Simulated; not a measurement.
# Be5Au: element swaps in one structure, part 3 of 4

Aim: put other elements on the sites of Be5Au (Be → Ca), relax each crystal within the symmetry of the start, and see how size, gap and stability follow.

DFT PBE, scalar-relativistic, plane waves, PAW.

**7. Full relaxation (Ca5Au)**

input.yaml

```yaml
crystal:
  lattice:
    - [0.0, 4.8402333075, 4.8402333075]
    - [4.8402333075, 0.0, 4.8402333075]
    - [4.8402333075, 4.8402333075, 0.0]
  atoms:
    - { symbol: Ca, position: [0.3746459641, 0.8760621077, 0.3746459641] }
    - { symbol: Ca, position: [0.3746459641, 0.3746459641, 0.8760621077] }
    - { symbol: Ca, position: [0.3746459641, 0.3746459641, 0.3746459641] }
    - { symbol: Ca, position: [0.8760621077, 0.3746459641, 0.3746459641] }
    - { symbol: Ca, position: [0.75, 0.75, 0.75] }
    - { symbol: Au, position: [0.0, 0.0, 0.0] }
basis:
  ecutwfc: 420
kpoints:
  mp_grid: { grid: [6, 6, 6] }
hamiltonian:
  xc: pbe
scf:
  occupations: { method: gaussian, width: 0.1 }
output:
  forces: true
  stress: true
  eigenvalues: true
relax:
  adjacent_minimum: "off"
  f_tol: 0.01
  max_steps: 60
  cell: { stress_tol: 0.1 }
```

On the command line:

```bash
$ dft run input.yaml --threads 1 --pin off --max-ram 2560MiB --backend cpu --events-out ev --progress --plain --runs-dir out
```

Standard output:

```text
Warning: RAYON_NUM_THREADS=1 ignored (pool sized by the plan → 1); use --threads N
Engine: dft, aarch64-unknown-linux-gnu
Pseudopotentials: kind: paw
Pseudopotential: Ca, paw, valence charge 10, recommended cutoff 420 eV (normal), Ca.paw
Pseudopotential: Au, paw, valence charge 19, recommended cutoff 420 eV (normal), Au.paw
Functional definition: PBE
  parameter kappa = 0.804
  parameter beta = 0.06672455060314922
  exchange = pbe_x(kappa = kappa, mu = beta*pi^2/3)
  correlation = pbe_c(beta = beta)
Crystal: 6 atoms, lattice volume = 226.793 Å³
Basis set: ecut = 420 eV, 4477 PW (Γ), exchange–correlation on 96×96×96 points (8 copies of the dense FFT grid, shifted against one another)
Bands: 42, of which v1, the nominal top of the filled ones, is band 35 counted from 1 (34 counted from 0)
Symmetry: 24 space group operations
Space group: F-43m (ITA 216), of the structure as read, at distance tolerance 6.1e-5 Å
k-points: 16 of 216 (time reversal used)
Non-local potential: Ca, projectors of the file, l = 0: 3, l = 1: 2, l = 2: 2
Non-local potential: Au, projectors of the file, l = 0: 3, l = 1: 2, l = 2: 2, l = 3: 1
PAW form: soft (Blöchl's): semilocal exchange-correlation on the pseudo side does not see the compensation charge
PAW one-centre angular grid: Ca, 110 points (default); XC on 64 Gauss nodes
PAW one-centre angular grid: Au, 590 points (default); XC on 64 Gauss nodes
Initial density: superposition of atomic densities (neutral atoms: chi_scale 0, normalization atom), corrected by the library's trained network
Initial wavefunctions: pseudopotential atomic-orbital guess
Functional: x = pbe(κ = 0.804, μ = 0.2195149727645171), c = pbe(β = 0.06672455060314922)
SCF iter   1: F=—  HF=-22232.193811 eV  |F-HF|=—  |Δ(HF+E_count)|=         —  Δρ=3.25e-3  dr2=8.38e-2  ethr=1.77e-3  ⟨swp⟩=9.7  Hψ=3121  notcnv=0
preconditioner: auto → Kerker (q_TF=auto, 2.237 Å⁻¹)  [metal: Δε(μ)=0.016 eV  Ē_g=3.046 eV  σ=0.100 eV  W_gap=0.09  n_scr=50 (ndim 8)  ℏωp=11.3 eV  f_vac=0.000  D(μ)=6.31/eV (n_scr^D=50)]
SCF iter   2: F=—  HF=-22232.190456 eV  |F-HF|=—  |Δ(HF+E_count)|=   3.36e-3  Δρ=1.91e-3  dr2=3.05e-2  ethr=1.21e-4  ⟨swp⟩=1.2  Hψ=804  notcnv=0  defer=1
SCF iter   3: F=—  HF=-22232.186618 eV  |F-HF|=—  |Δ(HF+E_count)|=   3.84e-3  Δρ=5.52e-4  dr2=1.50e-3  ethr=4.43e-5  ⟨swp⟩=2.0  Hψ=796  notcnv=0  defer=1
SCF iter   4: F=—  HF=-22232.186479 eV  |F-HF|=—  |Δ(HF+E_count)|=   1.38e-4  Δρ=2.15e-4  dr2=2.28e-4  ethr=2.18e-6  ⟨swp⟩=2.0  Hψ=813  notcnv=0  defer=1
SCF iter   5: F=—  HF=-22232.186468 eV  |F-HF|=—  |Δ(HF+E_count)|=   1.10e-5  Δρ=1.28e-4  dr2=5.02e-5  ethr=3.30e-7  ⟨swp⟩=2.0  Hψ=836  notcnv=0  defer=1
SCF iter   6: F=—  HF=-22232.186296 eV  |F-HF|=—  |Δ(HF+E_count)|=   1.72e-4  Δρ=2.44e-5  dr2=1.89e-6  ethr=7.28e-8  ⟨swp⟩=2.2  Hψ=1155  notcnv=0  defer=1
SCF iter   7: F=—  HF=-22232.186297 eV  |F-HF|=—  |Δ(HF+E_count)|=   5.69e-7  Δρ=7.21e-6  dr2=1.75e-7  ethr=2.74e-9  ⟨swp⟩=2.0  Hψ=834  notcnv=0  defer=1
SCF iter   8: F=-22232.186297 eV  HF=-22232.186297 eV  |F-HF|=1.07e-9  |Δ(HF+E_count)|=   3.92e-8  Δρ=1.33e-6  dr2=7.62e-9  ethr=1.45e-10  ⟨swp⟩=10.5  Hψ=2836  notcnv=0
SCF 1 converged in 8 iterations: F = -22232.186297 eV  dr2 = 7.62e-9
relax step   1: F+E_penalty+E_count = -22232.18629655 eV  Δ(F+E_penalty+E_count) = +0.000e0 eV  max|allowed force component| = 1.623e-2 eV/Å  Δτ_max = 0.0000 Å  P = +0.412 GPa  Ω = 226.793 Å³  (8 SCF iters, dr2 threshold 1.00e-7 eV, accepted)
Crystal: 6 atoms, lattice volume = 229.447 Å³
Initial density: handed on by an earlier stage of this run
Initial wavefunctions: those handed on with the density
iter 1 solved again at ethr=2.73e-5 eV; its pass at ethr=3.10e-3 eV (dr2=1.88e-2 eV) is discarded
SCF iter   1: F=—  HF=-22232.196081 eV  |F-HF|=—  |Δ(HF+E_count)|=         —  Δρ=1.56e-3  dr2=1.95e-2  ethr=2.73e-5  ⟨swp⟩=1.4  Hψ=3113  notcnv=0
preconditioner: auto → Kerker (q_TF=auto, 2.233 Å⁻¹)  [metal: Δε(μ)=0.049 eV  Ē_g=3.156 eV  σ=0.100 eV  W_gap=0.26  n_scr=50 (ndim 8)  ℏωp=11.2 eV  f_vac=0.000  D(μ)=6.44/eV (n_scr^D=58)]
SCF iter   2: F=—  HF=-22232.192691 eV  |F-HF|=—  |Δ(HF+E_count)|=   3.39e-3  Δρ=5.80e-4  dr2=3.22e-3  ethr=2.73e-5  ⟨swp⟩=2.0  Hψ=780  notcnv=0
SCF iter   3: F=—  HF=-22232.192081 eV  |F-HF|=—  |Δ(HF+E_count)|=   6.11e-4  Δρ=2.40e-4  dr2=4.78e-4  ethr=4.67e-6  ⟨swp⟩=2.0  Hψ=841  notcnv=0
SCF iter   4: F=—  HF=-22232.191965 eV  |F-HF|=—  |Δ(HF+E_count)|=   1.15e-4  Δρ=6.28e-5  dr2=1.74e-5  ethr=6.93e-7  ⟨swp⟩=2.0  Hψ=849  notcnv=0
SCF iter   5: F=—  HF=-22232.191767 eV  |F-HF|=—  |Δ(HF+E_count)|=   1.98e-4  Δρ=1.90e-5  dr2=1.10e-6  ethr=2.52e-8  ⟨swp⟩=2.0  Hψ=855  notcnv=0
SCF iter   6: F=-22232.191767 eV  HF=-22232.191767 eV  |F-HF|=2.07e-10  |Δ(HF+E_count)|=   2.28e-7  Δρ=4.54e-6  dr2=7.41e-8  ethr=6.16e-10  ⟨swp⟩=6.7  Hψ=2684  notcnv=0
SCF 2 converged in 6 iterations: F = -22232.191767 eV  dr2 = 7.41e-8
relax step   2: F+E_penalty+E_count = -22232.19176745 eV  Δ(F+E_penalty+E_count) = -5.471e-3 eV  max|allowed force component| = 3.731e-3 eV/Å  Δτ_max = 0.0037 Å  P = +0.249 GPa  Ω = 229.447 Å³  energy of the carried Pulay correction = -1.596e-4 eV  (6 SCF iters, dr2 threshold 4.25e-7 eV, accepted)
Crystal: 6 atoms, lattice volume = 234.620 Å³
Basis set: ecut = 420 eV, 4621 PW (Γ), exchange–correlation on 96×96×96 points (8 copies of the dense FFT grid, shifted against one another)
iter 1 solved again at ethr=1.13e-4 eV; its pass at ethr=3.10e-3 eV (dr2=7.77e-2 eV) is discarded
SCF iter   1: F=—  HF=-22232.209891 eV  |F-HF|=—  |Δ(HF+E_count)|=         —  Δρ=2.90e-3  dr2=8.06e-2  ethr=1.13e-4  ⟨swp⟩=1.4  Hψ=3129  notcnv=0
preconditioner: auto → Kerker (q_TF=auto, 2.225 Å⁻¹)  [metal: Δε(μ)=0.010 eV  Ē_g=3.179 eV  σ=0.100 eV  W_gap=0.06  n_scr=58 (ndim 8)  ℏωp=11.1 eV  f_vac=0.000  D(μ)=6.52/eV (n_scr^D=58)]
SCF iter   2: F=—  HF=-22232.196672 eV  |F-HF|=—  |Δ(HF+E_count)|=   1.32e-2  Δρ=1.17e-3  dr2=1.65e-2  ethr=1.13e-4  ⟨swp⟩=2.0  Hψ=771  notcnv=0
SCF iter   3: F=—  HF=-22232.193537 eV  |F-HF|=—  |Δ(HF+E_count)|=   3.13e-3  Δρ=4.21e-4  dr2=2.01e-3  ethr=2.39e-5  ⟨swp⟩=2.0  Hψ=810  notcnv=0
SCF iter   4: F=—  HF=-22232.193077 eV  |F-HF|=—  |Δ(HF+E_count)|=   4.59e-4  Δρ=1.22e-4  dr2=7.45e-5  ethr=2.92e-6  ⟨swp⟩=2.0  Hψ=845  notcnv=0
SCF iter   5: F=—  HF=-22232.192893 eV  |F-HF|=—  |Δ(HF+E_count)|=   1.85e-4  Δρ=3.58e-5  dr2=4.95e-6  ethr=1.08e-7  ⟨swp⟩=2.0  Hψ=855  notcnv=0
SCF iter   6: F=—  HF=-22232.192893 eV  |F-HF|=—  |Δ(HF+E_count)|=   5.28e-7  Δρ=8.28e-6  dr2=2.49e-7  ethr=7.17e-9  ⟨swp⟩=2.0  Hψ=843  notcnv=0
SCF iter   7: F=-22232.192893 eV  HF=-22232.192893 eV  |F-HF|=1.06e-8  |Δ(HF+E_count)|=   6.15e-8  Δρ=2.90e-6  dr2=2.70e-8  ethr=2.25e-10  ⟨swp⟩=7.1  Hψ=2728  notcnv=0
SCF 3 converged in 7 iterations: F = -22232.192893 eV  dr2 = 2.70e-8
relax step   3: F+E_penalty+E_count = -22232.19289330 eV  Δ(F+E_penalty+E_count) = -1.126e-3 eV  max|allowed force component| = 5.177e-2 eV/Å  Δτ_max = 0.0078 Å  P = -0.073 GPa  Ω = 234.620 Å³  energy of the carried Pulay correction = -4.652e-4 eV  (7 SCF iters, dr2 threshold 1.55e-7 eV, accepted)
Crystal: 6 atoms, lattice volume = 233.556 Å³
Basis set: ecut = 420 eV, 4573 PW (Γ), exchange–correlation on 96×96×96 points (8 copies of the dense FFT grid, shifted against one another)
iter 1 solved again at ethr=1.41e-5 eV; its pass at ethr=3.10e-3 eV (dr2=9.76e-3 eV) is discarded
SCF iter   1: F=—  HF=-22232.197039 eV  |F-HF|=—  |Δ(HF+E_count)|=         —  Δρ=9.35e-4  dr2=1.15e-2  ethr=1.41e-5  ⟨swp⟩=2.0  Hψ=2746  notcnv=0
preconditioner: auto → Kerker (q_TF=auto, 2.227 Å⁻¹)  [metal: Δε(μ)=0.056 eV  Ē_g=3.039 eV  σ=0.100 eV  W_gap=0.29  n_scr=58 (ndim 8)  ℏωp=11.1 eV  f_vac=0.000  D(μ)=6.24/eV (n_scr^D=50)]
SCF iter   2: F=—  HF=-22232.195440 eV  |F-HF|=—  |Δ(HF+E_count)|=   1.60e-3  Δρ=4.63e-4  dr2=3.13e-3  ethr=1.41e-5  ⟨swp⟩=1.2  Hψ=676  notcnv=0
SCF iter   3: F=—  HF=-22232.194868 eV  |F-HF|=—  |Δ(HF+E_count)|=   5.73e-4  Δρ=9.10e-5  dr2=7.40e-5  ethr=4.53e-6  ⟨swp⟩=2.0  Hψ=744  notcnv=0
SCF iter   4: F=—  HF=-22232.194687 eV  |F-HF|=—  |Δ(HF+E_count)|=   1.81e-4  Δρ=3.48e-5  dr2=5.97e-6  ethr=1.07e-7  ⟨swp⟩=2.0  Hψ=857  notcnv=0
SCF iter   5: F=—  HF=-22232.194686 eV  |F-HF|=—  |Δ(HF+E_count)|=   8.15e-7  Δρ=1.37e-5  dr2=1.05e-6  ethr=8.66e-9  ⟨swp⟩=2.0  Hψ=839  notcnv=0
SCF iter   6: F=-22232.194686 eV  HF=-22232.194686 eV  |F-HF|=2.01e-8  |Δ(HF+E_count)|=   1.55e-7  Δρ=3.74e-6  dr2=6.19e-8  ethr=2.43e-10  ⟨swp⟩=4.5  Hψ=2883  notcnv=0
SCF 4 converged in 6 iterations: F = -22232.194686 eV  dr2 = 6.19e-8
relax step   4: F+E_penalty+E_count = -22232.19468557 eV  Δ(F+E_penalty+E_count) = -1.792e-3 eV  max|allowed force component| = 1.577e-3 eV/Å  Δτ_max = 0.0084 Å  P = +0.001 GPa  Ω = 233.556 Å³  energy of the carried Pulay correction = -4.029e-4 eV  (6 SCF iters, dr2 threshold 1.67e-7 eV, accepted)
Initial wavefunctions: pseudopotential atomic-orbital guess (no wavefunctions were taken with the density)
iter 1 solved again at ethr=2.60e-6 eV; its pass at ethr=3.10e-3 eV (dr2=1.79e-3 eV) is discarded
SCF iter   1: F=—  HF=-22232.194961 eV  |F-HF|=—  |Δ(HF+E_count)|=         —  Δρ=1.11e-4  dr2=9.88e-7  ethr=2.60e-6  ⟨swp⟩=3.5  Hψ=4897  notcnv=0
eigensolver tolerance schedule: the retry pair's looser diagonalisation over-reported the residual by 1812.79 of it (diagonalisation noise at an unbounded share of the residual, at the tolerance the schedule requests for it); recorded, not acted on — ethr = c·dr2/N_el stays at c = 1.0e-1
preconditioner: auto → Kerker (q_TF=auto, 2.227 Å⁻¹)  [metal: Δε(μ)=0.055 eV  Ē_g=3.066 eV  σ=0.100 eV  W_gap=0.28  n_scr=58 (ndim 8)  ℏωp=11.1 eV  f_vac=0.000  D(μ)=6.37/eV (n_scr^D=50)]
SCF iter   2: F=—  HF=-22232.194994 eV  |F-HF|=—  |Δ(HF+E_count)|=   3.31e-5  Δρ=5.62e-5  dr2=2.50e-7  ethr=1.43e-9  ⟨swp⟩=2.6  Hψ=1276  notcnv=0
SCF iter   3: F=—  HF=-22232.195067 eV  |F-HF|=—  |Δ(HF+E_count)|=   7.24e-5  Δρ=3.58e-6  dr2=1.43e-8  ethr=3.62e-10  ⟨swp⟩=2.1  Hψ=873  notcnv=0
SCF iter   4: F=—  HF=-22232.195067 eV  |F-HF|=—  |Δ(HF+E_count)|=   2.03e-7  Δρ=8.02e-7  dr2=2.86e-9  ethr=2.07e-11  ⟨swp⟩=2.1  Hψ=1164  notcnv=0
SCF iter   5: F=-22232.195067 eV  HF=-22232.195067 eV  |F-HF|=4.37e-11  |Δ(HF+E_count)|=  5.97e-10  Δρ=2.42e-7  dr2=1.81e-10  ethr=1.00e-12  ⟨swp⟩=3.6  Hψ=2561  notcnv=0
SCF 5 converged in 5 iterations: F = -22232.195067 eV  dr2 = 1.81e-10
relax step   5: F+E_penalty+E_count = -22232.19506683 eV  Δ(F+E_penalty+E_count) = -3.813e-4 eV  max|allowed force component| = 1.607e-3 eV/Å  Δτ_max = 0.0000 Å  P = +0.000 GPa  Ω = 233.556 Å³  stress off target by 3.77e-4 GPa  SCF on the basis re-selected at this cell (its energy is not comparable with the rows above)  (5 SCF iters)
basis re-selected at this cell: Δ(F+E_penalty+E_count) = -3.813e-4 eV, ΔP = -0.000 GPa vs the last step (what re-selecting the basis moved, of the pressure what is left beyond the Pulay correction that the steps carried, after the strain that the cell walked since its last selection, with what the two solves' SCF thresholds leave and, on support functions, any second-order correction that the steps lacked; it is no measure of the basis error at this ecutwfc). This SCF's stress stands 3.77e-4 GPa from its target on what of the cell is left free (relax.cell.stress_tol is 1.00e-1 GPa) and its largest allowed force component is 1.61e-3 eV/Å (relax.f_tol is 1.00e-2 eV/Å): within both
SCF converged after 5 iterations
Free energy (F): -22232.195067 eV
Harris-Foulkes:  -22232.195067 eV  (|F-HF|=4.37e-11)
Internal energy: -22232.163201 eV  (E = F + TS)
E sigma→0 (E₀):  -22232.179134 eV
Entropy (-TS):   -0.031866 eV (-5.311 meV/atom)
Fermi energy:    5.748576 eV
--- Per-component energies (eV) ---
  E_band       = -1303.057047
  E_kinetic    = 1984.975933
  E_local      = -7392.722849  (includes V_loc(G=0)·N_el)
  E_nonlocal   = 393.589813
  E_hartree    = 2758.978665
  E_xc         = -907.003008
  E_vxc        = -1121.263303  (∫ρ·V_xc dr)
  E_paw        = -13998.633773  (= ΣΔE_a)
  E_vpaw       = -685.595943  (= ΣTr[D̂ρ^β])
  E_aug_tail   = 0.001407  (compensation charges beyond the density's cutoff)
  E_ewald      = -5071.349389
  E_smearing   = -0.031866  (= −TS)
  E_closure    = -0.000000  (closes the sum)
  Σ components = -22232.195067   (vs F -22232.195067, Δ=0.00e0)
--- Forces (eV/Å), atoms counted from 1 ---
  atom   1  Ca     0.00160654    -0.00160654     0.00160654
  atom   2  Ca     0.00160654     0.00160654    -0.00160654
  atom   3  Ca    -0.00160654    -0.00160654    -0.00160654
  atom   4  Ca    -0.00160654     0.00160654     0.00160654
  atom   5  Ca    -0.00000000    -0.00000000     0.00000000
  atom   6  Au     0.00000000     0.00000000     0.00000000
  max |Σ_I F_I| component: 4.37e-17 eV/Å
--- Stress (GPa, compression-positive) ---
        0.000377      -0.000000      -0.000000
       -0.000000       0.000377       0.000000
       -0.000000       0.000000       0.000377
  P = ⅓ Tr σ = 0.0004 GPa (0.004 kbar)
--- Band table (eV; the first three rows and the last of 16) ---
  k-point 0: bands = ["-98.7155", "-50.1532", "-50.1532", "-50.1532", "-36.5966", "-36.1636", "-36.1192", "-36.1192", "-36.1192", "-17.5658", "-17.5658", "-17.5658", "-17.3908", "-17.2455", "-17.2455", "-17.2455", "-17.2054", "-17.2054", "-17.0737", "-17.0737", "-17.0737", "-16.9910", "-16.9910", "-16.9910", "1.3735", "2.7513", "2.7513", "2.7513", "2.7781", "2.7781", "4.3052", "5.6186", "5.6186", "5.6186", "5.8923", "5.8923", "5.8923", "5.9303", "6.5633", "6.5633", "6.5633", "6.9922"]
  k-point 1: bands = ["-98.7155", "-50.1532", "-50.1532", "-50.1532", "-36.5966", "-36.1615", "-36.1214", "-36.1192", "-36.1192", "-17.5659", "-17.5659", "-17.5655", "-17.3745", "-17.2408", "-17.2389", "-17.2389", "-17.2010", "-17.2010", "-17.0821", "-17.0821", "-17.0737", "-17.0139", "-16.9939", "-16.9939", "1.5188", "2.7432", "2.7521", "2.7521", "2.7775", "2.7775", "4.1473", "5.1552", "5.6157", "5.6157", "5.6470", "5.9035", "5.9035", "6.3220", "6.5876", "6.5876", "6.8096", "7.0530"]
  k-point 2: bands = ["-98.7155", "-50.1532", "-50.1532", "-50.1532", "-36.5966", "-36.1562", "-36.1268", "-36.1192", "-36.1192", "-17.5660", "-17.5660", "-17.5648", "-17.3406", "-17.2285", "-17.2285", "-17.2185", "-17.1819", "-17.1819", "-17.1072", "-17.1072", "-17.0739", "-17.0737", "-16.9989", "-16.9989", "1.9281", "2.7300", "2.7478", "2.7478", "2.7825", "2.7825", "3.5205", "4.9171", "5.5781", "5.5974", "5.5974", "5.9260", "5.9260", "6.2508", "6.6795", "6.6795", "7.0901", "7.1882"]
  k-point 15: bands = ["-98.7155", "-50.1532", "-50.1532", "-50.1532", "-36.5965", "-36.1419", "-36.1412", "-36.1192", "-36.1192", "-17.5658", "-17.5656", "-17.5646", "-17.2527", "-17.2510", "-17.1977", "-17.1963", "-17.1537", "-17.1512", "-17.1487", "-17.1464", "-17.1051", "-17.1046", "-17.0194", "-17.0194", "2.6257", "2.7061", "2.7484", "2.7607", "2.7883", "2.8132", "3.6118", "3.9001", "4.2116", "5.5471", "5.7692", "6.2180", "6.3245", "6.5094", "6.9095", "6.9399", "7.0868", "7.2705"]
--- Relaxed structure (4 steps of the walk, 4 accepted, 1 SCFs on fresh bases) ---
  F+E_penalty+E_count = -22232.19506683 eV   max|allowed force component| = 1.607e-3 eV/Å   (the final SCF, on the basis selected at the relaxed cell)
  cell:  # Å, volume = 233.5556 Å³
    - [-1.3481453017609302e-33, 4.887875410185496, 4.887875410185496]
    - [4.887875410185496, 1.5041942954206501e-33, 4.887875410185496]
    - [4.887875410185496, 4.887875410185496, 1.122041847290411e-33]
  atoms:
    - { symbol: Ca, position: [0.3749063550105426, 0.8752809349683724, 0.3749063550105425] }
    - { symbol: Ca, position: [0.3749063550105426, 0.3749063550105426, 0.8752809349683724] }
    - { symbol: Ca, position: [0.3749063550105426, 0.3749063550105426, 0.3749063550105426] }
    - { symbol: Ca, position: [0.8752809349683724, 0.3749063550105426, 0.3749063550105425] }
    - { symbol: Ca, position: [0.75, 0.75, 0.75] }
    - { symbol: Au, position: [-2.986638876285917e-20, -1.4933194381429466e-20, -1.493319438142958e-20] }
```

Run time: 57 s. Hardware: 1 thread of Arm Neoverse V2, shared host; peak memory 0.46 GiB.

The steps of the relaxation:

| step | E - E(step 1) (eV/cell) | largest force component (eV/Å) | pressure (GPa) | volume (Å³) |
| --- | --- | --- | --- | --- |
| 1 | 0.0000 | 0.0162 | 0.41 | 226.79 |
| 2 | -0.0055 | 0.0037 | 0.25 | 229.45 |
| 3 | -0.0066 | 0.0518 | -0.07 | 234.62 |
| 4 | -0.0084 | 0.0016 | 0.00 | 233.56 |
| 5 | -0.0088 | 0.0016 | 0.00 | 233.56 |

Step 1 is the start. Step 5 repeats the geometry before it on a plane-wave basis chosen anew for that cell, so its energy need not be comparable with the rows above.

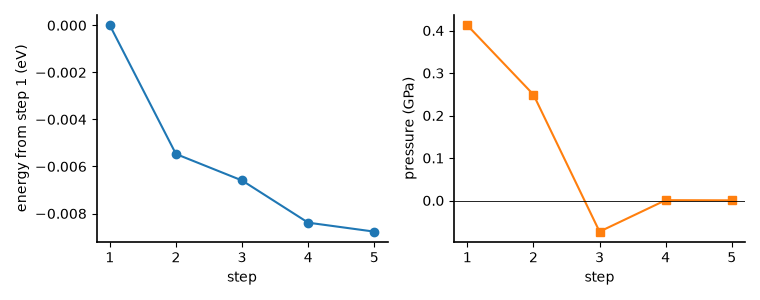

Energy and pressure along the relaxation.

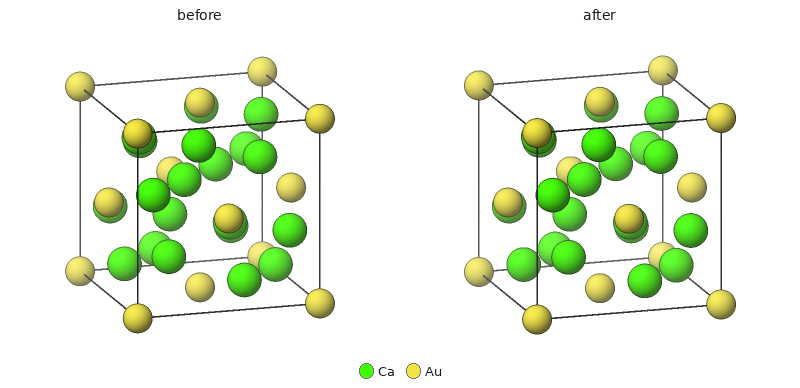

Before and after, at one scale. The change is too small to see at this scale.

Lengths and angles in the start's conventional setting:

|  | before | after | change |
| --- | --- | --- | --- |
| a (Å) | 9.680 | 9.776 | +1.0 % |
| b (Å) | 9.680 | 9.776 | +1.0 % |
| c (Å) | 9.680 | 9.776 | +1.0 % |
| volume (Å³/atom) | 37.80 | 38.93 | +3.0 % |
| shortest distance (Å) | 3.413 | 3.454 | +1.2 % |
| space group (0.01 Å) | F-43m | F-43m | same |

The run keeps the 24 symmetry operations of the start, so it could not have lowered the symmetry.

[end of part 3 of 4]
